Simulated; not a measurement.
# TiTeSe: relaxation and properties, part 2 of 3

Aim: for TiTeSe, find the equilibrium cell and repeat the electronic structure at other levels of theory.

DFT PBE+D3(BJ), scalar-relativistic, plane waves, PAW. Steps at another level of theory say so in their titles or inputs.

## (3) Full relaxation

input.yaml

```yaml
crystal:
  lattice:
    - [3.6851279116, 0.0, 0.0]
    - [-1.8425639558, 3.1914143876, 0.0]
    - [0.0, 0.0, 6.6347506049]
  atoms:
    - { symbol: Ti, position: [0.0, 0.0, 0.97871539] }
    - { symbol: Te, position: [0.66666667, 0.33333333, 0.25166794] }
    - { symbol: Se, position: [0.33333333, 0.66666667, 0.76961768] }
basis:
  ecutwfc: 420
kpoints:
  mp_grid: { grid: [15, 15, 6] }
hamiltonian:
  xc: pbe
  dispersion: d3bj
scf:
  occupations: { method: gaussian, width: 0.1 }
output:
  forces: true
  stress: true
  eigenvalues: true
  write_density: true
  write_potential: true
  elf: true
  volumetric_format: npy
relax:
  adjacent_minimum: "off"
  f_tol: 0.005
  max_steps: 80
  cell: { stress_tol: 0.05 }
```

On the command line:

```console
> dft run input.yaml --threads 2 --pin off --max-ram 5120MiB --backend cpu --events-out ev --progress --plain --runs-dir out
```

The program printed:

```text
Warning: RAYON_NUM_THREADS=2 ignored (pool sized by the plan → 2); use --threads N
Engine: dft, x86_64-unknown-linux-gnu
Pseudopotentials: kind: paw
Pseudopotential: Ti, paw, valence charge 12, recommended cutoff 420 eV (normal), Ti.paw
Pseudopotential: Te, paw, valence charge 16, recommended cutoff 420 eV (normal), Te.paw
Pseudopotential: Se, paw, valence charge 16, recommended cutoff 420 eV (normal), Se.paw
Functional definition: PBE
  parameter kappa = 0.804
  parameter beta = 0.06672455060314922
  exchange = pbe_x(kappa = kappa, mu = beta*pi^2/3)
  correlation = pbe_c(beta = beta)
Crystal: 3 atoms, lattice volume = 78.030 Å³
Basis set: ecut = 420 eV, 1535 PW (Γ), exchange–correlation on 50×50×90 points (8 copies of the dense FFT grid, shifted against one another)
Bands: 27, of which v1, the nominal top of the filled ones, is band 22 counted from 1 (21 counted from 0)
Symmetry: 6 space group operations
Space group: P3m1 (ITA 156), of the structure as read, at distance tolerance 4.3e-5 Å
k-points: 146 of 1350 (time reversal used)
Non-local potential: Ti, projectors of the file, l = 0: 3, l = 1: 2, l = 2: 3, l = 3: 1
Non-local potential: Te, projectors of the file, l = 0: 2, l = 1: 2, l = 2: 2, l = 3: 2
Non-local potential: Se, projectors of the file, l = 0: 2, l = 1: 2, l = 2: 3, l = 3: 1
PAW form: soft (Blöchl's): semilocal exchange-correlation on the pseudo side does not see the compensation charge
PAW one-centre angular grid: Ti, 590 points (default); XC on 64 Gauss nodes
PAW one-centre angular grid: Te, 590 points (default); XC on 64 Gauss nodes
PAW one-centre angular grid: Se, 590 points (default); XC on 64 Gauss nodes
Initial density: superposition of atomic densities (neutral atoms: chi_scale 0, normalization atom), corrected by the library's trained network
Initial wavefunctions: pseudopotential atomic-orbital guess
Functional: x = pbe(κ = 0.804, μ = 0.2195149727645171), c = pbe(β = 0.06672455060314922)
SCF iter   1: F=—  HF=-14952.757105 eV  |F-HF|=—  |Δ(HF+E_count)|=         —  Δρ=2.22e-3  dr2=8.38e-3  ethr=1.77e-3  ⟨swp⟩=5.3  Hψ=16992  notcnv=0
preconditioner: auto → LDOS  [metal: Δε(μ)=0.034 eV  Ē_g=6.662 eV  σ=0.100 eV  W_gap=0.19  n_scr=22 (ndim 8)  ℏωp=16.8 eV  f_vac=0.066  D(μ)=1.15/eV (n_scr^D=2)  β→1.0]
SCF iter   2: F=—  HF=-14952.757491 eV  |F-HF|=—  |Δ(HF+E_count)|=   3.86e-4  Δρ=2.10e-3  dr2=8.40e-3  ethr=1.90e-5  ⟨swp⟩=2.0  Hψ=7451  notcnv=0
SCF iter   3: F=—  HF=-14952.756132 eV  |F-HF|=—  |Δ(HF+E_count)|=   1.36e-3  Δρ=7.92e-4  dr2=1.08e-3  ethr=1.90e-5  ⟨swp⟩=2.0  Hψ=4915  notcnv=0
SCF iter   4: F=—  HF=-14952.756023 eV  |F-HF|=—  |Δ(HF+E_count)|=   1.10e-4  Δρ=1.36e-4  dr2=4.92e-5  ethr=2.46e-6  ⟨swp⟩=1.5  Hψ=4086  notcnv=0
SCF iter   5: F=—  HF=-14952.756053 eV  |F-HF|=—  |Δ(HF+E_count)|=   3.00e-5  Δρ=2.97e-5  dr2=1.04e-6  ethr=1.12e-7  ⟨swp⟩=2.0  Hψ=6217  notcnv=0
SCF iter   6: F=-14952.756053 eV  HF=-14952.756053 eV  |F-HF|=9.67e-9  |Δ(HF+E_count)|=   5.41e-8  Δρ=9.19e-6  dr2=7.51e-8  ethr=2.27e-10  ⟨swp⟩=9.0  Hψ=27654  notcnv=0
SCF 1 converged in 6 iterations: F = -14952.756053 eV  dr2 = 7.51e-8
relax step   1: F+E_penalty+E_count = -14952.75605266 eV  Δ(F+E_penalty+E_count) = +0.000e0 eV  max|allowed force component| = 2.176e-1 eV/Å  Δτ_max = 0.0000 Å  P = -2.247 GPa  Ω = 78.030 Å³  (6 SCF iters, dr2 threshold 1.00e-7 eV, accepted)
Crystal: 3 atoms, lattice volume = 68.306 Å³
Basis set: ecut = 420 eV, 1335 PW (Γ), exchange–correlation on 50×50×90 points (8 copies of the dense FFT grid, shifted against one another)
Initial density: handed on by an earlier stage of this run
Initial wavefunctions: those handed on with the density
SCF iter   1: F=—  HF=-14953.031108 eV  |F-HF|=—  |Δ(HF+E_count)|=         —  Δρ=2.98e-2  dr2=1.93e0  ethr=3.10e-3  ⟨swp⟩=4.5  Hψ=14764  notcnv=0
preconditioner: auto → Kerker (q_TF=auto, 2.535 Å⁻¹)  [metal: Δε(μ)=0.029 eV  Ē_g=6.724 eV  σ=0.100 eV  W_gap=0.16  n_scr=22 (ndim 8)  ℏωp=18.0 eV  f_vac=0.006  D(μ)=1.40/eV (n_scr^D=2)]
SCF iter   2: F=—  HF=-14952.902186 eV  |F-HF|=—  |Δ(HF+E_count)|=   1.29e-1  Δρ=1.65e-2  dr2=7.21e-1  ethr=3.10e-3  ⟨swp⟩=2.0  Hψ=5739  notcnv=0  defer=63
SCF iter   3: F=—  HF=-14952.823957 eV  |F-HF|=—  |Δ(HF+E_count)|=   7.82e-2  Δρ=2.61e-3  dr2=2.30e-2  ethr=1.64e-3  ⟨swp⟩=2.0  Hψ=4821  notcnv=0  defer=63
SCF iter   4: F=—  HF=-14952.822111 eV  |F-HF|=—  |Δ(HF+E_count)|=   1.85e-3  Δρ=1.28e-3  dr2=2.10e-3  ethr=5.23e-5  ⟨swp⟩=2.0  Hψ=4740  notcnv=0  defer=63
SCF iter   5: F=—  HF=-14952.821839 eV  |F-HF|=—  |Δ(HF+E_count)|=   2.72e-4  Δρ=6.21e-4  dr2=5.71e-4  ethr=4.77e-6  ⟨swp⟩=2.0  Hψ=6907  notcnv=0  defer=63
SCF iter   6: F=—  HF=-14952.821857 eV  |F-HF|=—  |Δ(HF+E_count)|=   1.77e-5  Δρ=2.59e-4  dr2=9.78e-5  ethr=1.30e-6  ⟨swp⟩=2.0  Hψ=6946  notcnv=0  defer=63
SCF iter   7: F=—  HF=-14952.821859 eV  |F-HF|=—  |Δ(HF+E_count)|=   2.70e-6  Δρ=5.99e-5  dr2=3.64e-6  ethr=2.22e-7  ⟨swp⟩=2.0  Hψ=7016  notcnv=0  defer=62
SCF iter   8: F=—  HF=-14952.821862 eV  |F-HF|=—  |Δ(HF+E_count)|=   2.87e-6  Δρ=2.82e-5  dr2=9.25e-7  ethr=8.28e-9  ⟨swp⟩=2.0  Hψ=5910  notcnv=0  defer=62
SCF iter   9: F=-14952.821863 eV  HF=-14952.821863 eV  |F-HF|=4.65e-8  |Δ(HF+E_count)|=   6.30e-7  Δρ=1.01e-5  dr2=1.14e-7  ethr=6.82e-10  ⟨swp⟩=12.0  Hψ=28063  notcnv=0
SCF 2 converged in 9 iterations: F = -14952.821863 eV  dr2 = 1.14e-7
  Residual-converged pass: ⟨swp⟩=1.0  Hψ=4529  notcnv=0  max |occ|·‖R‖ = 7.1e-9 eV (tolerance 1.0e-8 eV)  dr2=1.14e-7  dr2_onsite=1.41e-8  max |Δocc| = 3.0e-11
relax step   2: F+E_penalty+E_count = -14952.82186304 eV  Δ(F+E_penalty+E_count) = -6.581e-2 eV  max|allowed force component| = 5.238e-1 eV/Å  Δτ_max = 0.1947 Å  P = -0.650 GPa  Ω = 68.306 Å³  energy of the carried Pulay correction = +1.092e-3 eV  (9 SCF iters, dr2 threshold 3.00e-7 eV, accepted)
Crystal: 3 atoms, lattice volume = 70.048 Å³
iter 1 solved again at ethr=2.05e-4 eV; its pass at ethr=3.10e-3 eV (dr2=9.01e-2 eV) is discarded
SCF iter   1: F=—  HF=-14952.861685 eV  |F-HF|=—  |Δ(HF+E_count)|=         —  Δρ=6.77e-3  dr2=9.01e-2  ethr=2.05e-4  ⟨swp⟩=1.0  Hψ=18919  notcnv=0
preconditioner: auto → LDOS  [metal: Δε(μ)=0.006 eV  Ē_g=6.980 eV  σ=0.100 eV  W_gap=0.03  n_scr=22 (ndim 8)  ℏωp=17.7 eV  f_vac=0.018  D(μ)=1.35/eV (n_scr^D=2)  β→1.0]
SCF iter   2: F=—  HF=-14952.868627 eV  |F-HF|=—  |Δ(HF+E_count)|=   6.94e-3  Δρ=7.30e-3  dr2=1.44e-1  ethr=2.05e-4  ⟨swp⟩=2.5  Hψ=6564  notcnv=0
SCF iter   3: F=—  HF=-14952.850914 eV  |F-HF|=—  |Δ(HF+E_count)|=   1.77e-2  Δρ=1.31e-3  dr2=3.53e-3  ethr=2.05e-4  ⟨swp⟩=2.0  Hψ=5549  notcnv=0  defer=1
SCF iter   4: F=—  HF=-14952.850542 eV  |F-HF|=—  |Δ(HF+E_count)|=   3.73e-4  Δρ=2.35e-4  dr2=3.71e-5  ethr=8.03e-6  ⟨swp⟩=1.9  Hψ=4716  notcnv=0  defer=1
SCF iter   5: F=—  HF=-14952.850510 eV  |F-HF|=—  |Δ(HF+E_count)|=   3.23e-5  Δρ=4.72e-5  dr2=1.63e-6  ethr=8.43e-8  ⟨swp⟩=2.0  Hψ=6283  notcnv=0  defer=1
SCF iter   6: F=-14952.850509 eV  HF=-14952.850509 eV  |F-HF|=6.22e-9  |Δ(HF+E_count)|=   7.04e-8  Δρ=1.11e-5  dr2=6.81e-8  ethr=6.82e-10  ⟨swp⟩=11.9  Hψ=32844  notcnv=0
SCF 3 converged in 6 iterations: F = -14952.850509 eV  dr2 = 6.81e-8
  Residual-converged pass: ⟨swp⟩=1.0  Hψ=4531  notcnv=0  max |occ|·‖R‖ = 7.1e-9 eV (tolerance 1.0e-8 eV)  dr2=6.81e-8  dr2_onsite=8.62e-9  max |Δocc| = 5.6e-11
relax step   3: F+E_penalty+E_count = -14952.85050949 eV  Δ(F+E_penalty+E_count) = -2.865e-2 eV  max|allowed force component| = 2.305e-2 eV/Å  Δτ_max = 0.0635 Å  P = -0.184 GPa  Ω = 70.048 Å³  energy of the carried Pulay correction = +8.858e-4 eV  (6 SCF iters, dr2 threshold 3.00e-7 eV, accepted)
[... 9 lines left out ...]
relax step   4: F+E_penalty+E_count = -14952.85053758 eV  Δ(F+E_penalty+E_count) = -2.810e-5 eV  max|allowed force component| = 2.890e-2 eV/Å  Δτ_max = 0.0005 Å  P = -0.127 GPa  Ω = 70.004 Å³  energy of the carried Pulay correction = +8.911e-4 eV  (4 SCF iters, dr2 threshold 3.00e-7 eV, accepted)
[... 12 lines left out ...]
relax step   5: F+E_penalty+E_count = -14952.85483193 eV  Δ(F+E_penalty+E_count) = -4.294e-3 eV  max|allowed force component| = 4.850e-3 eV/Å  Δτ_max = 0.0241 Å  P = +0.018 GPa  Ω = 69.091 Å³  energy of the carried Pulay correction = +9.985e-4 eV  (6 SCF iters, dr2 threshold 3.00e-7 eV, accepted)
[... 9 lines left out ...]
relax step   6: F+E_penalty+E_count = -14952.85488671 eV  Δ(F+E_penalty+E_count) = -5.478e-5 eV  max|allowed force component| = 7.118e-4 eV/Å  Δτ_max = 0.0025 Å  P = +0.010 GPa  Ω = 69.021 Å³  energy of the carried Pulay correction = +1.007e-3 eV  (5 SCF iters, dr2 threshold 8.26e-9 eV, accepted)
Basis set: ecut = 420 eV, 1299 PW (Γ), exchange–correlation on 48×48×90 points (8 copies of the dense FFT grid, shifted against one another)
Initial wavefunctions: pseudopotential atomic-orbital guess (no wavefunctions were taken with the density)
iter 1 solved again at ethr=7.90e-8 eV; its pass at ethr=3.10e-3 eV (dr2=3.48e-5 eV) is discarded
SCF iter   1: F=—  HF=-14952.853764 eV  |F-HF|=—  |Δ(HF+E_count)|=         —  Δρ=1.11e-4  dr2=1.13e-6  ethr=7.90e-8  ⟨swp⟩=3.0  Hψ=26295  notcnv=0
preconditioner: auto → LDOS  [metal: Δε(μ)=0.022 eV  Ē_g=6.942 eV  σ=0.100 eV  W_gap=0.12  n_scr=22 (ndim 8)  ℏωp=17.9 eV  f_vac=0.013  D(μ)=1.32/eV (n_scr^D=2)  β→1.0]
SCF iter   2: F=—  HF=-14952.853765 eV  |F-HF|=—  |Δ(HF+E_count)|=   1.52e-6  Δρ=3.71e-5  dr2=8.02e-7  ethr=2.56e-9  ⟨swp⟩=2.0  Hψ=7183  notcnv=0
SCF iter   3: F=—  HF=-14952.853765 eV  |F-HF|=—  |Δ(HF+E_count)|=   4.81e-7  Δρ=7.77e-6  dr2=3.07e-8  ethr=1.82e-9  ⟨swp⟩=2.0  Hψ=7175  notcnv=0
SCF iter   4: F=—  HF=-14952.853765 eV  |F-HF|=—  |Δ(HF+E_count)|=   1.24e-8  Δρ=1.71e-6  dr2=2.24e-9  ethr=6.98e-11  ⟨swp⟩=2.0  Hψ=7012  notcnv=0
SCF iter   5: F=—  HF=-14952.853765 eV  |F-HF|=—  |Δ(HF+E_count)|=  5.13e-10  Δρ=4.19e-7  dr2=5.79e-11  ethr=5.10e-12  ⟨swp⟩=2.0  Hψ=6280  notcnv=0
SCF iter   6: F=-14952.853765 eV  HF=-14952.853765 eV  |F-HF|=1.46e-11  |Δ(HF+E_count)|=  6.18e-11  Δρ=1.22e-7  dr2=1.51e-11  ethr=1.00e-12  ⟨swp⟩=7.0  Hψ=18335  notcnv=0
SCF 7 converged in 6 iterations: F = -14952.853765 eV  dr2 = 1.51e-11
relax step   7: F+E_penalty+E_count = -14952.85376481 eV  Δ(F+E_penalty+E_count) = +1.122e-3 eV  max|allowed force component| = 9.178e-4 eV/Å  Δτ_max = 0.0000 Å  P = +0.015 GPa  Ω = 69.021 Å³  stress off target by 1.69e-2 GPa  SCF on the basis re-selected at this cell (its energy is not comparable with the rows above)  (6 SCF iters)
basis re-selected at this cell: Δ(F+E_penalty+E_count) = +1.122e-3 eV, ΔP = +0.005 GPa vs the last step (what re-selecting the basis moved, of the pressure what is left beyond the Pulay correction that the steps carried, after the strain that the cell walked since its last selection, with what the two solves' SCF thresholds leave and, on support functions, any second-order correction that the steps lacked; it is no measure of the basis error at this ecutwfc). The dense FFT grid was sized anew with the basis: this SCF ran on 24×24×45 points, the steps before it on 25×25×45, so part of this shift can come from that change (see relax.cell in the input reference). This SCF's stress stands 1.69e-2 GPa from its target on what of the cell is left free (relax.cell.stress_tol is 5.00e-2 GPa) and its largest allowed force component is 9.18e-4 eV/Å (relax.f_tol is 5.00e-3 eV/Å): within both
SCF converged after 6 iterations
Free energy (F): -14952.853765 eV
Harris-Foulkes:  -14952.853765 eV  (|F-HF|=1.46e-11)
Internal energy: -14952.847178 eV  (E = F + TS)
E sigma→0 (E₀):  -14952.850471 eV
Entropy (-TS):   -0.006587 eV (-2.196 meV/atom)
Fermi energy:    10.926162 eV
--- Per-component energies (eV) ---
  E_band       = -760.271234
  E_kinetic    = 573.252447
  E_local      = -4463.461965  (includes V_loc(G=0)·N_el)
  E_nonlocal   = -898.382491
  E_hartree    = 2342.932426
  E_xc         = -327.586646
  E_vxc        = -326.472001  (∫ρ·V_xc dr)
  E_paw        = -7620.838258  (= ΣΔE_a)
  E_vpaw       = -331.071475  (= ΣTr[D̂ρ^β])
  E_aug_tail   = -0.000673  (compensation charges beyond the density's cutoff)
  E_ewald      = -4557.312363
  E_disp       = -1.449654  (pairwise vdW)
  E_smearing   = -0.006587  (= −TS)
  E_closure    = 0.000000  (closes the sum)
  Σ components = -14952.853765   (vs F -14952.853765, Δ=0.00e0)
--- Forces (eV/Å), atoms counted from 1 ---
  atom   1  Ti    -0.00000000     0.00000000    -0.00091660
  atom   2  Te     0.00000000    -0.00000000     0.00057706
  atom   3  Se    -0.00000000     0.00000000     0.00034328
  max |Σ_I F_I| component: 3.75e-6 eV/Å
--- Stress (GPa, compression-positive) ---
        0.013910      -0.000000       0.000000
       -0.000000       0.013910       0.000000
        0.000000       0.000000       0.016949
  P = ⅓ Tr σ = 0.0149 GPa (0.149 kbar)
--- Band table (eV; the first three rows and the last of 146) ---
  k-point 0: bands = ["-46.5507", "-36.6647", "-36.6647", "-36.6612", "-36.6525", "-36.6525", "-25.7112", "-25.7112", "-25.6572", "-25.6572", "-25.6395", "-22.7992", "-22.7992", "-22.7831", "-2.9353", "-0.8738", "5.2206", "8.6993", "8.6993", "10.6738", "11.3492", "11.3492", "11.7443", "12.0666", "12.0666", "14.1861", "14.1861"]
  k-point 1: bands = ["-46.5507", "-36.6647", "-36.6647", "-36.6612", "-36.6525", "-36.6525", "-25.7112", "-25.7112", "-25.6572", "-25.6572", "-25.6395", "-22.7992", "-22.7992", "-22.7831", "-2.8883", "-0.9840", "5.5140", "8.7121", "8.7121", "10.0326", "11.3457", "11.3457", "11.9142", "11.9848", "11.9848", "14.3004", "14.3004"]
  k-point 2: bands = ["-46.5507", "-36.6647", "-36.6647", "-36.6612", "-36.6525", "-36.6525", "-25.7112", "-25.7112", "-25.6572", "-25.6572", "-25.6395", "-22.7992", "-22.7992", "-22.7831", "-2.7795", "-1.2106", "6.2974", "8.7383", "8.7383", "8.8261", "11.3391", "11.3391", "11.8364", "11.8364", "12.0487", "14.5183", "14.5183"]
  k-point 145: bands = ["-46.5439", "-36.6649", "-36.6643", "-36.6604", "-36.6517", "-36.6517", "-25.7032", "-25.7005", "-25.6636", "-25.6622", "-25.6301", "-22.8555", "-22.8529", "-22.7568", "-1.6520", "0.6483", "6.4323", "6.4481", "6.9598", "7.3491", "8.8299", "8.9270", "11.8880", "11.9782", "12.0379", "13.7843", "14.6444"]
--- Relaxed structure (6 steps of the walk, 6 accepted, 1 SCFs on fresh bases) ---
  F+E_penalty+E_count = -14952.85376481 eV   max|allowed force component| = 9.178e-4 eV/Å   (the final SCF, on the basis selected at the relaxed cell)
  cell:  # Å, volume = 69.0212 Å³
    - [3.577986943031544, 2.214513504708417e-34, -4.429027009416834e-34]
    - [-1.788993471515772, 3.0986275870743425, 2.214513504708417e-34]
    - [-7.974075889614265e-34, 0.0, 6.225503209489422]
  atoms:
    - { symbol: Ti, position: [-2.0990002864319403e-34, -4.894830277051207e-34, 0.978688684789157] }
    - { symbol: Te, position: [0.6666666666666667, 0.33333333333333337, 0.27548071704603155] }
    - { symbol: Se, position: [0.33333333333333337, 0.6666666666666667, 0.7458316081648114] }
```

It took 2.2 min on 2 threads of Intel Xeon Platinum 8259CL at 2.50GHz (Skylake/Cascade Lake), shared host; peak memory 0.64 GiB.

Step by step:

| step | E - E(step 1) (eV/cell) | largest force component (eV/Å) | pressure (GPa) | volume (Å³) |
| --- | --- | --- | --- | --- |
| 1 | 0.0000 | 0.2176 | -2.25 | 78.03 |
| 2 | -0.0658 | 0.5238 | -0.65 | 68.31 |
| 3 | -0.0945 | 0.0230 | -0.18 | 70.05 |
| 4 | -0.0945 | 0.0289 | -0.13 | 70.00 |
| 5 | -0.0988 | 0.0049 | 0.02 | 69.09 |
| 6 | -0.0988 | 0.0007 | 0.01 | 69.02 |
| 7 | -0.0977 | 0.0009 | 0.01 | 69.02 |

Step 1 is the start. Step 7 repeats the geometry before it on a plane-wave basis chosen anew for that cell, so its energy need not be comparable with the rows above.

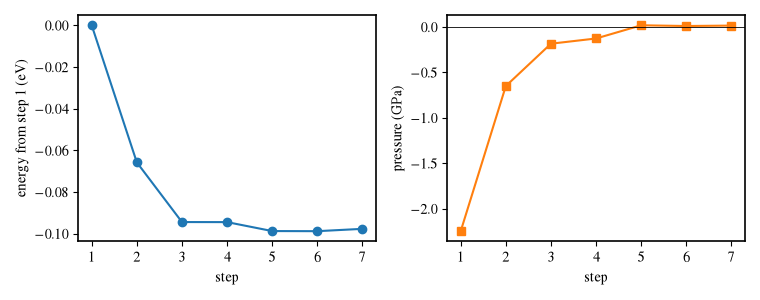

Energy and pressure along the relaxation.

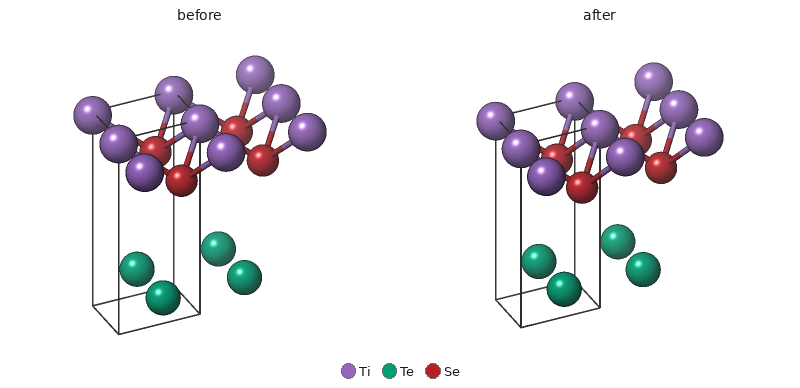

Before and after, at one scale.

|  | before | after | change |
| --- | --- | --- | --- |
| a (Å) | 3.685 | 3.578 | -2.9 % |
| b (Å) | 3.685 | 3.578 | -2.9 % |
| c (Å) | 6.635 | 6.226 | -6.2 % |
| volume (Å³/atom) | 26.01 | 23.01 | -11.5 % |
| shortest distance (Å) | 2.540 | 2.524 | -0.6 % |
| space group (0.01 Å) | P3m1 | P3m1 | same |

The run keeps the 6 symmetry operations of the start, so it could not have lowered the symmetry.

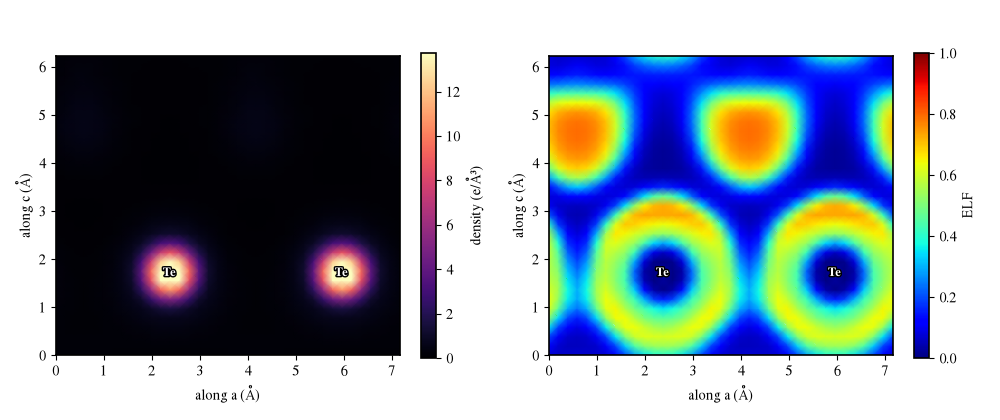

Density (left) and ELF (right) in a lattice plane of the grid's cell (edges 3.58 and 6.23 Å, at 0.333 of the third edge), which holds Te. Only atoms in the plane are labelled; the density scale stops at 13.73 e/Å³. Both are smooth fields of the valence electrons: close to the nuclei they are not physical.

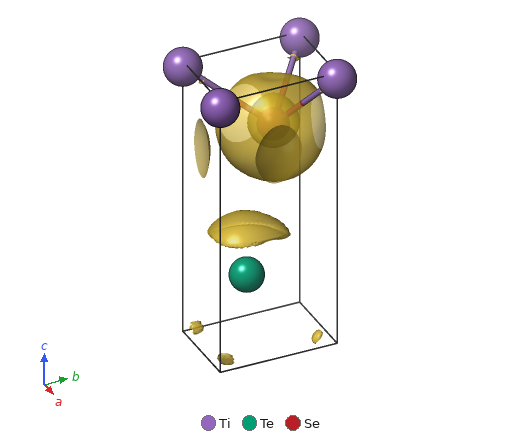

Surface of ELF = 0.68, drawn in one cell.

Maxima of ELF outside the ion cores: 0.84 beside Se, off the lines to its neighbours, 0.9 Å from Se; 0.74 beside Te, off the lines to its neighbours, 1.3 Å from Te; 0.67 on the Te–Ti line, 1.3 Å from Te.

## (4) Changing settings: ecutwfc 18.4 Ry

input.yaml

```yaml
crystal:
  lattice:
    - [3.577986943, 0.0, 0.0]
    - [-1.7889934715, 3.0986275871, 0.0]
    - [0.0, 0.0, 6.2255032095]
  atoms:
    - { symbol: Ti, position: [0.0, 0.0, 0.9786886848] }
    - { symbol: Te, position: [0.6666666667, 0.3333333333, 0.275480717] }
    - { symbol: Se, position: [0.3333333333, 0.6666666667, 0.7458316082] }
basis:
  ecutwfc: "18.4 Ry"
kpoints:
  mp_grid: { grid: [15, 15, 6] }
hamiltonian:
  xc: pbe
  dispersion: d3bj
scf:
  occupations: { method: gaussian, width: 0.1 }
output:
  forces: true
  eigenvalues: true
  stress: true
```

On the command line:

```console
> dft run input.yaml --threads 2 --pin off --max-ram 5120MiB --backend cpu --events-out ev --progress --plain --runs-dir out
```

The program printed (excerpt; [...] marks lines left out):

```text
Warning: basis.ecutwfc = 250.34475346308957 eV is below the records' recommended 420 eV, and the density's cutoff is lower with it unless basis.ecutrho_ratio is high enough to keep the records' density cutoff: compare with a run at a higher cutoff
Warning: RAYON_NUM_THREADS=2 ignored (pool sized by the plan → 2); use --threads N
[...]
Pseudopotentials: kind: paw
Pseudopotential: Ti, paw, valence charge 12, recommended cutoff 420 eV (normal), Ti.paw
Pseudopotential: Te, paw, valence charge 16, recommended cutoff 420 eV (normal), Te.paw
[...]
Free energy (F): -14950.633517 eV
[...]
E sigma→0 (E₀):  -14950.630134 eV
Entropy (-TS):   -0.006766 eV (-2.255 meV/atom)
Fermi energy:    10.897437 eV
[...]
--- Forces (eV/Å), atoms counted from 1 ---
  atom   1  Ti    -0.00000000     0.00000000    -0.23572698
  atom   2  Te     0.00000000    -0.00000000     0.17513258
  atom   3  Se     0.00000000     0.00000000     0.06060959
[...]
--- Stress (GPa, compression-positive) ---
        0.285543      -0.000000       0.000000
        0.000000       0.285543      -0.000000
        0.000000      -0.000000       0.725526
  P = ⅓ Tr σ = 0.4322 GPa (4.322 kbar)
--- Band table (eV; the first three rows and the last of 146) ---
[... band rows left out ...]
[...]
```

Run time: 9.5 s. Hardware: 2 threads of Intel Xeon Platinum 8259CL at 2.50GHz (Skylake/Cascade Lake), shared host; peak memory 0.46 GiB.

```tsv
run	ending	energy change	pressure (GPa)	gap (eV)	force (eV/Å)	cycles	time
step 3	converged	0	0.0	0.00	0.00	-	2.2 min
variant	converged	+740.1 meV/atom	0.4	0.00	0.24	8	9.5 s
```

Changing the cutoff moves the energy by +740.1 meV/atom, and the pressure goes from 0.0 to 0.4 GPa and the largest force goes from 0.00 to 0.24 eV/Å. The lower cutoff gives the higher energy: the smaller basis describes the state less well. The log warns that the cutoff is under what these potentials recommend, so the shift is basis error. These settings are too coarse to quote as the system's properties.

(Continued in part 3 of 3.)
